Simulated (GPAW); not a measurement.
# The (100) face of bcc Ta (8-atom slab): surface electronic structure, part 2 of 4

Wanted: the bands by layer, the work function or ionisation potential, and valence spectra of the (100) face of bcc Ta (8-atom slab). Spin–orbit coupling is left out of the bands unless a step names it.

GPAW 26.7.0; DFT, PBEsol, PAW datasets of GPAW, plane waves, scalar-relativistic.

So far: Starting point; The crystal that the slab is cut from.

### 3. Relaxing the atoms

System of this step: Ta. The cell holds 8 atoms: 8 Ta. Cell: a = 3.303 Å, b = 3.303 Å, c = 24.559 Å, α = 90.0°, β = 90.0°, γ = 90.0°. It derives from Ta. How the cell was made: stoichiometric; both faces alike. Regions: L1, 1 atom (1 Ta); L2, 1 atom (1 Ta); L3, 1 atom (1 Ta); mid, 2 atoms (2 Ta); rest, 3 atoms (3 Ta). Vacuum lies along c.

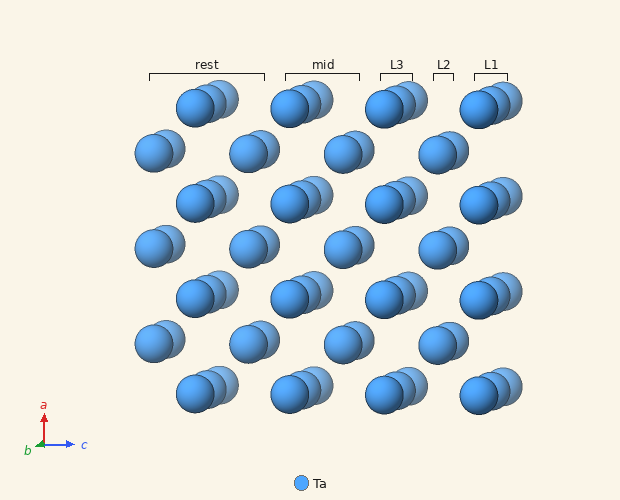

The cell of this step (tantalum blue). 3×2×1 cells are drawn. Some periodic images of atoms are drawn too.

Levels and vacuum steps follow bond lengths, so the atoms are relaxed first. 2 atoms are held to stand for the bulk.

run.py

```python
import json
import numpy as np
from ase import Atoms
from ase.parallel import paropen
from gpaw import GPAW, PW, FermiDirac, Mixer, MixerDif, setup_paths
from ase.constraints import FixAtoms
from ase.optimize import BFGS

setup_paths.insert(0, '.')
atoms = Atoms(['Ta', 'Ta', 'Ta', 'Ta', 'Ta', 'Ta', 'Ta', 'Ta'],
              cell=[[3.30256, 0.0, 0.0], [0.0, 3.30256, 0.0], [0.0, 0.0, 24.55896]],
              scaled_positions=[[1.0, 1.0, 0.735331], [0.5, 0.5, 0.668093], [1.0, 1.0, 0.600856], [0.5, 0.5, 0.533619], [1.0, 1.0, 0.466381], [0.5, 0.5, 0.399144], [1.0, 1.0, 0.331907], [0.5, 0.5, 0.264669]],
              pbc=(True, True, True))
params = dict(mode=PW(420),
              xc='PBEsol',
              kpts={'size': (10, 10, 1), 'gamma': True},
              occupations=FermiDirac(0.05),
              nbands=-8,
              maxiter=200,
              txt='gs.txt',
              mixer=Mixer(0.05, 8, 80))
atoms.set_constraint(FixAtoms([3, 4]))
atoms.calc = calc = GPAW(**params)
opt = BFGS(atoms, trajectory='relax.traj', logfile='relax.log')
done = opt.run(fmax=0.03, steps=45)
atoms.get_potential_energy()
ef = calc.get_fermi_level()
nk, ns = len(calc.get_ibz_k_points()), calc.get_number_of_spins()
out = dict(free=atoms.get_potential_energy(force_consistent=True), ef=ef, nel=calc.get_number_of_electrons(), cell=atoms.cell[:], frac=atoms.get_scaled_positions(wrap=False),
           eig=[[calc.get_eigenvalues(k, s) for k in range(nk)] for s in range(ns)], forces=atoms.get_forces(apply_constraint=False), done=bool(done))
out['v'] = calc.get_electrostatic_potential().mean(axis=(0, 1))
with paropen('out.json', 'w') as f:
    json.dump(out, f, default=lambda a: a.tolist())
```

The run is started by

```sh
$ gpaw-setup -f PBEsol Ta > setup.log
$ OMP_NUM_THREADS=1 mpirun -n 8 gpaw python run.py > run.log
```

Log:

```text
__  _  _
 | _ |_)|_||  |
 |__||  | ||/\| - 26.7.0

units:  Angstrom and eV
cores:  8
OpenMP: True

Versions:

Paths:

Git-hashes:

OMP_NUM_THREADS: 1

Environment variables:
  GPAW_CPUPY:          False
  GPAW_DEBUG:          False
  GPAW_MPI_BACKEND:    cgpaw
  GPAW_MPI_OPTIONS:    None
  GPAW_NO_C_EXTENSION: False
  GPAW_NO_GPU_MPI:     False
  GPAW_TRACE:          False
  GPAW_USE_GPUS:       False

Input parameters:
  mode=PW(ecut=420.0),
  kpts=MonkhorstPack(size=(10, 10, 1), gamma=True),
  maxiter=200,
  mixer=Pulay(name='pulay', nmaxold=8, beta=0.05, weight=80, sigma=0.015, g_ss=None),
  nbands=-8,
  occupations=Occupations(name='fermi-dirac', width=0.05, fixmagmom=False),
  xc=XC(name='PBEsol')

Diagonalizing LCAO Hamiltonian
Converting LCAO to pw mode
   .-------.
  /|       |
 * |       |
 | |       |
 | |       |
 | |       |
 | |       |
 | |       |
 | |       |
 | |       |
 Ta|       |
 | |  Ta   |
 | |       |
 | |       |
 Ta|       |
 | |  Ta   |
 | |       |
 | |       |
 Ta|       |
 | |  Ta   |
 | |       |
 | |       |
 Ta|       |
 | |  Ta   |
 | |       |
 | |       |
 | |       |
[...]
| .-------.
 |/       /
 *-------*

Atoms  # Å, Bohr magnetons
|   | symbol |        x |        y |         z |    initial magnetic moments |
|---|--------|----------|----------|-----------|-----------------------------|
| 0 |     Ta | 3.302560 | 3.302560 | 18.058965 | ( 0.0000,  0.0000,  0.0000) |
| 1 |     Ta | 1.651280 | 1.651280 | 16.407669 | ( 0.0000,  0.0000,  0.0000) |
| 2 |     Ta | 3.302560 | 3.302560 | 14.756398 | ( 0.0000,  0.0000,  0.0000) |
| 3 |     Ta | 1.651280 | 1.651280 | 13.105128 | ( 0.0000,  0.0000,  0.0000) |
| 4 |     Ta | 3.302560 | 3.302560 | 11.453832 | ( 0.0000,  0.0000,  0.0000) |
| 5 |     Ta | 1.651280 | 1.651280 |  9.802562 | ( 0.0000,  0.0000,  0.0000) |
| 6 |     Ta | 3.302560 | 3.302560 |  8.151291 | ( 0.0000,  0.0000,  0.0000) |
| 7 |     Ta | 1.651280 | 1.651280 |  6.499995 | ( 0.0000,  0.0000,  0.0000) |

Unit cell  # Å
| periodic |        x |        y |         z |   lengths |    angles |
|----------|----------|----------|-----------|-----------|-----------|
|      yes | 3.302560 | 0.000000 |  0.000000 |  3.302560 | 90.000000 |
|      yes | 0.000000 | 3.302560 |  0.000000 |  3.302560 | 90.000000 |
|      yes | 0.000000 | 0.000000 | 24.558960 | 24.558960 | 90.000000 |

Number of symmetries: 8
Symmetry operations  # r_c * U_cc + t_c -> r_c
|   | kind |            matrix            |
|---|------|------------------------------|
| 0 |  E   |  1, 0, 0,  0, 1, 0,  0, 0, 1 |
| 1 |  σ   |  1, 0, 0,  0,-1, 0,  0, 0, 1 |
| 2 |  σ   |  0, 1, 0,  1, 0, 0,  0, 0, 1 |
| 3 |  C4  |  0, 1, 0, -1, 0, 0,  0, 0, 1 |
| 4 |  C4  |  0,-1, 0,  1, 0, 0,  0, 0, 1 |
| 5 |  σ   |  0,-1, 0, -1, 0, 0,  0, 0, 1 |
| 6 |  σ   | -1, 0, 0,  0, 1, 0,  0, 0, 1 |
| 7 |  C2  | -1, 0, 0,  0,-1, 0,  0, 0, 1 |

BZ-sampling:
  Number of BZ points: 100
  Number of IBZ points: 21

  Monkhorst-Pack size: [10, 10, 1]
  Monkhorst-Pack shift: [0.05, 0.05, 0.0]

K-points  # in reciprocal-cell coordinates
|     |                                coordinates |     weight |
|-----|--------------------------------------------|------------|
|   0 | (  0.00000000,   0.00000000,   0.00000000) | 0.01000000 |
|   1 | (  0.10000000,   0.00000000,   0.00000000) | 0.04000000 |
|   2 | (  0.10000000,   0.10000000,   0.00000000) | 0.04000000 |
|   3 | (  0.20000000,   0.00000000,   0.00000000) | 0.04000000 |
|   4 | (  0.20000000,   0.10000000,   0.00000000) | 0.08000000 |
|   5 | (  0.20000000,   0.20000000,   0.00000000) | 0.04000000 |
|   6 | (  0.30000000,   0.00000000,   0.00000000) | 0.04000000 |
|   7 | (  0.30000000,   0.10000000,   0.00000000) | 0.08000000 |
|   8 | (  0.30000000,   0.20000000,   0.00000000) | 0.08000000 |
|   9 | (  0.30000000,   0.30000000,   0.00000000) | 0.04000000 |
| ... |                                            |            |
|  20 | (  0.50000000,   0.50000000,   0.00000000) | 0.01000000 |

Plane wave coefficients: 5307
Cutoff: 420.0 eV

Spin-components: 1 (collinear spins)
Bands:           60
Projectors:      48
Spin-degeneracy: 2
Datatype:        complex128

  Storage: CPU
  Wave functions: 106_989_120 bytes (13_373_640 per core)
  Projectors: 41_012_496 bytes (5_126_562 per core)

Parallelization:
  kpt:    8
  domain: 1
  band:   1

Density:
  Valence electrons: 104.0
  Components: 1
  Grid points: [ 16  16 120]
  Charge: 0.0  # |e|

Potential:
  Grid points: [ 16  16 120]

species:
  Ta:
    name:    Tantalum
    Z:       73.0
    valence: 13
    core:    60
    charge:  0.0  # [|e|]
    compensation charges:
      type: gauss
      rc: 0.42  # [Å]
      lmax: 2
    cutoffs:
      filter: 2.36  # [Å]
      core: 3.45  # [Å]
    projectors
    | kind |    occ | energy [eV] | rcut [Å] |
    |------|--------|-------------|----------|
    |   5s |  2.000 |     -72.818 |    1.365 |
    |   6s |  2.000 |      -5.457 |    1.365 |
    |   5p |  6.000 |     -39.444 |    1.349 |
    |   6p |  0.000 |      -1.369 |    1.349 |
    |   5d |  3.000 |      -3.632 |    1.307 |
    |    d |        |      23.579 |    1.307 |

    Using partial waves for Ta as LCAO basis

Reference energy: -3392369.122472  # eV

eigensolver:
  PPCG
  Converge bands: occupied
  niter=2

density mixing:
  Pulay-Mixer
  Linear mixing parameters: 0.05
  Old densities: 8
  Fourier metric: weight=80, sigma=0.015

occupation numbers:
  Fermi-Dirac:
    width: 0.0500  # eV

poisson solver:
  ecut: 3360.0  # eV

xc functional:
  name: PBEsol with 2 nearest neighbor stencil

Initialization done in: 2.201 s

convergence criteria:
- Maximum [total energy] change in last 3 cyles: 0.0005 eV / valence electron
- Maximum integral of absolute [dens]ity change: 0.0001 electrons / valence electron
- Maximum integral of absolute [eigenst]ate change: 4e-08 eV^2 / valence electron
maximum number of iterations: 200

SCF iterations
|iter     |     time |      energy | eigst |  dens |
|---------|----------|-------------|-------|-------|
|iter:   1|       0s |  -86.738877 | +0.12 |       |
|iter:   2|       1s |  -87.196338 | +0.13 | -1.10 |
|iter:   3|       3s |  -82.414668 | -0.69 | -0.96 |
|iter:   4|       4s |  -81.660151 | -0.94 | -1.22 |
|iter:   5|       6s |  -82.714608 | -0.82 | -1.32 |
|iter:   6|       7s |  -80.657323 | -0.97 | -1.25 |
|iter:   7|       9s |  -80.779071 | -1.26 | -1.63 |
|iter:   8|      11s |  -80.552897 | -1.55 | -1.66 |
|iter:   9|      12s |  -80.519857 | -2.45 | -1.96 |
|iter:  10|      14s |  -80.538709c| -2.65 | -2.05 |
[...]
|------------|---------------|-----------|
[...]
|        ... |               |           |
[...]
|        ... |               |           |
[...]
No gap
No difference between direct/indirect transitions

Forces  # eV/Ang
|       x |       y |        z |
|---------|---------|----------|
[...]
Force computation time: 0.311  # s
   .-------.
  /|       |
 * |       |
[...]
Ta|       |
 | |  Ta   |
[...]
Ta|       |
 | |  Ta   |
[...]
Ta|       |
 | |  Ta   |
[...]
Ta|       |
 | |  Ta   |
[...]
| .-------.
 |/       /
 *-------*

Atoms  # Å, Bohr magnetons
|   | symbol |        x |        y |         z |    initial magnetic moments |
|---|--------|----------|----------|-----------|-----------------------------|
[...]
Unit cell  # Å
| periodic |        x |        y |         z |   lengths |    angles |
|----------|----------|----------|-----------|-----------|-----------|
|      yes | 3.302560 | 0.000000 |  0.000000 |  3.302560 | 90.000000 |
|      yes | 0.000000 | 3.302560 |  0.000000 |  3.302560 | 90.000000 |
|      yes | 0.000000 | 0.000000 | 24.558960 | 24.558960 | 90.000000 |

Initialization done in: 0.387 s

convergence criteria:
- Maximum [total energy] change in last 3 cyles: 0.0005 eV / valence electron
- Maximum integral of absolute [dens]ity change: 0.0001 electrons / valence electron
- Maximum integral of absolute [eigenst]ate change: 4e-08 eV^2 / valence electron
maximum number of iterations: 200

SCF iterations
|iter     |     time |      energy | eigst |  dens |
|---------|----------|-------------|-------|-------|
|iter:   1|     273s |  -82.579936 | -0.95 |       |
|iter:   2|     275s |  -86.108558 | -0.11 | -1.27 |
|iter:   3|     276s |  -81.119628 | -0.99 | -1.15 |
|iter:   4|     278s |  -80.965726 | -1.31 | -1.74 |
|iter:   5|     279s |  -80.986276 | -2.43 | -2.42 |
[...]
|iter:  13|     292s |  -80.961194c| -5.43 | -3.66 |
|iter:  14|     293s |  -80.961205c| -6.41 | -3.99 |
|iter:  15|     295s |  -80.961183c| -6.33 | -3.97 |
|iter:  16|     297s |  -80.961182c| -7.05 | -4.41c|
|iter:  17|     298s |  -80.961186c| -7.31 | -4.45c|
|iter:  18|     300s |  -80.961186c| -7.60c| -4.51c|

Converged in 18 steps
SCF loop duration: 28.089 s (1.561 s/step)
Energy contributions relative to reference atoms: (reference = -3392369.122472)

Energy contributions:
  Kinetic:          47.386492
  Coulomb:         -51.085065
  Zero:             -2.224539
  External:          0.000000
  Xc:              -75.004113
  Entropy:          -0.067921
  Spinorbit:         0.000000
  ----------------------------
  Free energy:     -80.995146
  Extrapolated:    -80.961186

dipole moment: (47.505745, 47.505745, -0.001540)  # |e|*Ang

Fermi level: 4.655
Eigenvalues  # (at kpt = [0.000, 0.000, 0.000])
| band index |      eig [eV] | occ [0-2] |
|------------|---------------|-----------|
[...]
|        ... |               |           |
[...]
|        ... |               |           |
[...]
No gap
No difference between direct/indirect transitions

Forces  # eV/Ang
|       x |       y |        z |
|---------|---------|----------|
[...]
Force computation time: 0.309  # s
   .-------.
  /|       |
 * |       |
[...]
Ta|       |
 | |  Ta   |
[...]
Ta|       |
 | |  Ta   |
[...]
Ta|       |
 | |  Ta   |
 | |       |
 | |       |
 Ta|       |
 | |  Ta   |
 | |       |
 | |       |
 | |       |
 | |       |
 | |       |
 | |       |
 | .-------.
 |/       /
 *-------*

Atoms  # Å, Bohr magnetons
|   | symbol |        x |        y |         z |    initial magnetic moments |
|---|--------|----------|----------|-----------|-----------------------------|
| 0 |     Ta | 3.302560 | 3.302560 | 17.826782 | ( 0.0000,  0.0000,  0.0000) |
| 1 |     Ta | 1.651280 | 1.651280 | 16.405448 | ( 0.0000,  0.0000,  0.0000) |
| 2 |     Ta | 3.302560 | 3.302560 | 14.771912 | ( 0.0000,  0.0000,  0.0000) |
| 3 |     Ta | 1.651280 | 1.651280 | 13.105128 | ( 0.0000,  0.0000,  0.0000) |
| 4 |     Ta | 3.302560 | 3.302560 | 11.453832 | ( 0.0000,  0.0000,  0.0000) |
| 5 |     Ta | 1.651280 | 1.651280 |  9.787203 | ( 0.0000,  0.0000,  0.0000) |
| 6 |     Ta | 3.302560 | 3.302560 |  8.153525 | ( 0.0000,  0.0000,  0.0000) |
| 7 |     Ta | 1.651280 | 1.651280 |  6.732041 | ( 0.0000,  0.0000,  0.0000) |

Unit cell  # Å
| periodic |        x |        y |         z |   lengths |    angles |
|----------|----------|----------|-----------|-----------|-----------|
|      yes | 3.302560 | 0.000000 |  0.000000 |  3.302560 | 90.000000 |
|      yes | 0.000000 | 3.302560 |  0.000000 |  3.302560 | 90.000000 |
|      yes | 0.000000 | 0.000000 | 24.558960 | 24.558960 | 90.000000 |

Initialization done in: 0.385 s

convergence criteria:
- Maximum [total energy] change in last 3 cyles: 0.0005 eV / valence electron
- Maximum integral of absolute [dens]ity change: 0.0001 electrons / valence electron
- Maximum integral of absolute [eigenst]ate change: 4e-08 eV^2 / valence electron
maximum number of iterations: 200

SCF iterations
|iter     |     time |      energy | eigst |  dens |
|---------|----------|-------------|-------|-------|
|iter:   1|     302s |  -81.032056 | -2.34 |       |
|iter:   2|     303s |  -81.139372 | -1.68 | -2.01 |
|iter:   3|     305s |  -80.959891 | -2.40 | -1.80 |
|iter:   4|     307s |  -80.962386 | -3.11 | -3.02 |
|iter:   5|     308s |  -80.961630c| -3.98 | -2.95 |
|iter:   6|     310s |  -80.961580c| -4.84 | -3.25 |
|iter:   7|     311s |  -80.961548c| -5.56 | -3.49 |
|iter:   8|     313s |  -80.961485c| -5.70 | -3.61 |
|iter:   9|     314s |  -80.961470c| -6.25 | -3.87 |
|iter:  10|     316s |  -80.961466c| -6.64 | -4.02c|
|iter:  11|     317s |  -80.961471c| -7.04 | -4.23c|
|iter:  12|     319s |  -80.961469c| -7.49c| -4.44c|

Converged in 12 steps
SCF loop duration: 18.358 s (1.530 s/step)
Energy contributions relative to reference atoms: (reference = -3392369.122472)

Energy contributions:
  Kinetic:          46.710802
  Coulomb:         -50.515130
  Zero:             -2.226140
  External:          0.000000
  Xc:              -74.897099
  Entropy:          -0.067807
  Spinorbit:         0.000000
  ----------------------------
  Free energy:     -80.995373
  Extrapolated:    -80.961469

dipole moment: (47.506840, 47.506840, 0.003421)  # |e|*Ang

Fermi level: 4.656
Eigenvalues  # (at kpt = [0.000, 0.000, 0.000])
| band index |      eig [eV] | occ [0-2] |
|------------|---------------|-----------|
[...]
|        ... |               |           |
[...]
|         46 |         4.712 |     0.495 |
|         47 |         5.123 |     0.000 |
|         48 |         5.213 |     0.000 |
|         49 |         5.301 |     0.000 |
|         50 |         5.301 |     0.000 |
|         51 |         5.316 |     0.000 |
|         52 |         5.316 |     0.000 |
|        ... |               |           |
|         59 |         6.120 |     0.000 |

No gap
No difference between direct/indirect transitions

Forces  # eV/Ang
|        x |       y |        z |
|----------|---------|----------|
|  0.00000 | 0.00000 |  0.00419 |  # Ta   0
|  0.00000 | 0.00000 |  0.00658 |  # Ta   1
|  0.00000 | 0.00000 | -0.01331 |  # Ta   2
|  0.00000 | 0.00000 | -0.43668 |  # Ta   3
|  0.00000 | 0.00000 |  0.43801 |  # Ta   4
|  0.00000 | 0.00000 |  0.01179 |  # Ta   5
| -0.00000 | 0.00000 | -0.00682 |  # Ta   6
|  0.00000 | 0.00000 | -0.00313 |  # Ta   7

Force computation time: 0.312  # s

timing:  # [seconds]
  Total:  323.505  # ━━━━━━━━━━━━━━━━━━━━━━━━━━━━━━━━━━━━━━━━━━━━━━━━━━━━━━━━
  Init:     1.787  # ╸
  SCF:    314.228  # ━━━━━━━━━━━━━━━━━━━━━━━━━━━━━━━━━━━━━━━━━━━━━━━━━━━━━━╸
  Forces:   3.100  # ╸
  Move:     3.449  # ╸

Max RSS: 252.281  # MiB
```

It took 5.4 min on 8 MPI ranks of Arm Neoverse V1, shared host.

Step by step:

```csv
step,energy less that of the first step (eV),largest force (eV/Å)
1,0.0000,1.6193
2,-0.1141,1.4444
3,-0.3226,1.0608
4,-0.3800,0.3028
5,-0.3857,0.2840
6,-0.4008,0.2074
7,-0.4025,0.2219
8,-0.4190,0.0860
9,-0.4194,0.0352
10,-0.4197,0.0133
```

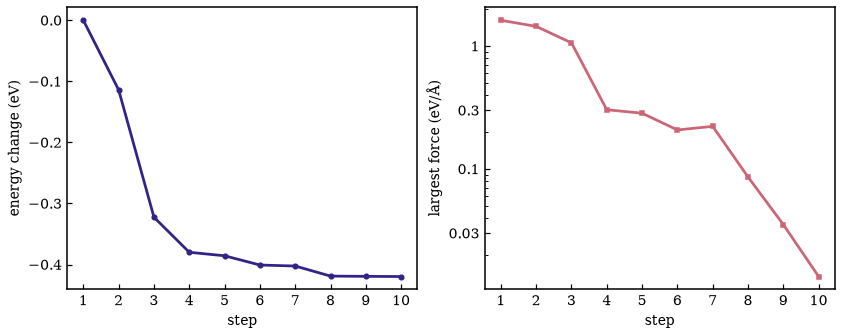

Energy and largest force along the relaxation.

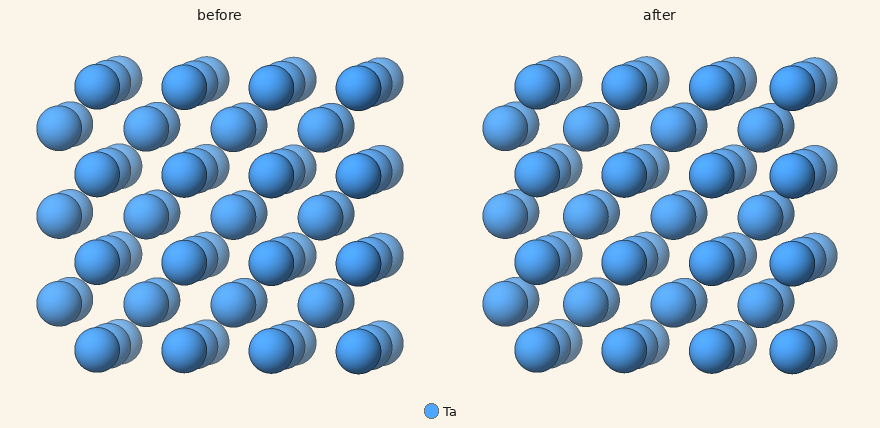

The structure before and after the relaxation, drawn at the same scale.

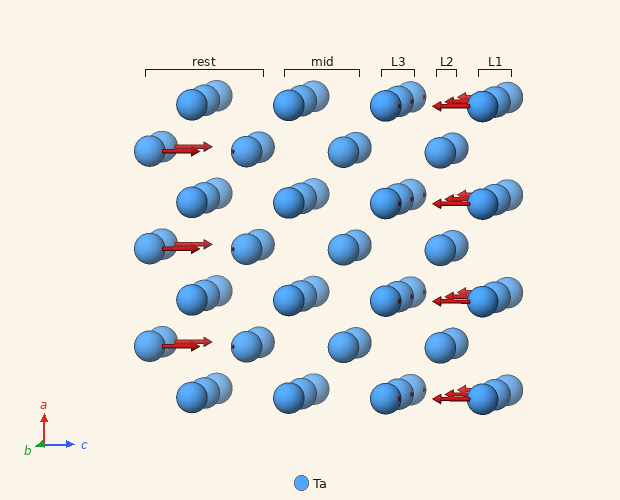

Displacements in the relaxation, exaggerated; the longest in the cell stands for 0.23 Å. 3×2×1 cells are drawn. Some periodic images of atoms are drawn too.

The atoms that moved most (Å):

```csv
atom,dx,dy,dz,length
Ta1,0.000,0.000,-0.232,0.232
Ta8,0.000,0.000,0.232,0.232
Ta3,0.000,0.000,0.016,0.016
Ta6,0.000,0.000,-0.015,0.015
```

The relaxed structure:

```cif
data_structure
_symmetry_space_group_name_H-M 'P 1'
_symmetry_Int_Tables_number 1
_cell_length_a 3.3026
_cell_length_b 3.3026
_cell_length_c 24.5590
_cell_angle_alpha 90.000
_cell_angle_beta 90.000
_cell_angle_gamma 90.000
_cell_volume 267.86
loop_
_atom_site_label
_atom_site_type_symbol
_atom_site_fract_x
_atom_site_fract_y
_atom_site_fract_z
_atom_site_occupancy
Ta1 Ta 0.00000 0.00000 0.72588 1
Ta2 Ta 0.50000 0.50000 0.66800 1
Ta3 Ta 0.00000 0.00000 0.60149 1
Ta4 Ta 0.50000 0.50000 0.53362 1
Ta5 Ta 0.00000 0.00000 0.46638 1
Ta6 Ta 0.50000 0.50000 0.39852 1
Ta7 Ta 0.00000 0.00000 0.33200 1
Ta8 Ta 0.50000 0.50000 0.27412 1
```

This step gave:

```yaml
free_energy: -80.9954 eV
fermi_energy: 4.656 eV
work_function_upper_face: 3.874 eV
work_function_lower_face: 3.874 eV
```

The relaxation ends 52 meV an atom lower, with a reported largest force of 0.013 eV/Å.

[end of part 2 of 4]

[Logs are printed without paths, hosts, clocks, repeated set-up lines and the standing remarks that a program may print on its own settings, such as how far it seeks lower states.]

[Hosts, paths, dates, database ids (printed as entryN), source tags and the programs' standing remarks are cut or masked in the printed files.]

[Maps of the electrostatic potential energy from the unnamed code leave out the sawtooth potential of an applied field or a dipole correction, so their vacuum need not be flat; work functions include it.]
